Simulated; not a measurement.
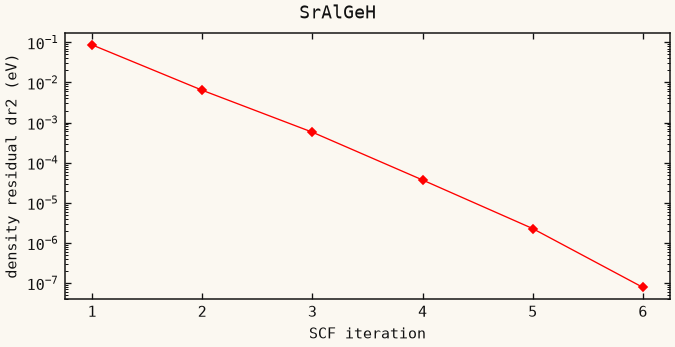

The plot shows the SCF iterations of a calculation: density residual dr2. The starting density is a sum of atomic densities corrected by a trained network.

SrAlGeH (4 atoms in the cell), run with an electronic-structure code.

```
crystal:
  lattice:
    - [3.3418041, 0.0, 0.0]
    - [-1.67090205, 2.89408725, 0.0]
    - [0.0, 0.0, 3.66162205]
  atoms:
    - { symbol: Sr, position: [0.0, 0.0, 0.0112842134] }
    - { symbol: Al, position: [0.3333333333, 0.6666666667, 0.468535312] }
    - { symbol: Ge, position: [0.6666666667, 0.3333333333, 0.5610490307] }
    - { symbol: H, position: [0.3333333333, 0.6666666667, 0.0883294239] }
basis:
  ecutwfc: 420
kpoints:
  mp_grid: { grid: [6, 6, 6] }
hamiltonian:
  xc: pbe
scf:
  occupations: { method: gaussian, width: 0.02 }
  max_iter: 100
output:
  forces: true
  eigenvalues: true
  stress: true
```

Launched with:
```bash
dft run input.yaml --threads 1 --pin off --max-ram 2560MiB --backend cpu --events-out ev --progress --plain --runs-dir out
```

Was self-consistency reached?

Answer. The run converged; it took 6 iterations. The residual falls at every step.

What is the residual at the start and at the end?

Answer. It starts near 0.09 and ends near 8 × 10⁻⁸ eV.

Is anything amiss with this input?

Answer. The input holds a fault (a lattice far too small). The SCF closed all the same, which doesn't make the results meaningful for the real system.

Cost: the run behind this (4 atoms in its input) needed 2.5 s (wall time) on one thread of Intel Xeon at 2.7 GHz, with a peak memory of 0.34 GiB. The host was shared, and the program was a development build.
